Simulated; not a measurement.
# Surface and inner atoms of Pt: density of states

A free-standing slab of Pt with (100) faces, 6 atomic layers thick. A PBEsol calculation by the program (a plane-wave cutoff of 420 eV and 18 × 18 × 1 k-points). Curves are smoothed (Gaussian, σ = 0.15 eV).

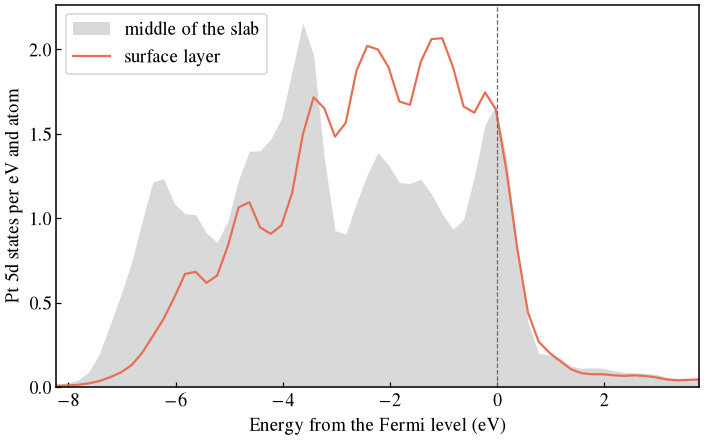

In the range drawn the filled Pt 5d states of a surface atom lie at −2.63 eV on average, those of an atom in the middle of the slab at −3.47 eV. At the Fermi level the two are alike to within a tenth. The slab keeps the crystal's own surface cell. The real face rebuilds itself, which changes the states at the Fermi level.

The run has no spin–orbit coupling, which matters for Pt. So thin a slab has no true bulk in its middle.

Measured cost: 5.7 s on 8 threads of AMD EPYC 9R14 (Zen 4), shared host (SCF, states at listed k-points and DOS, PBEsol, Pt, 6 atoms, k-mesh 18×18×1, cutoff 420 eV).
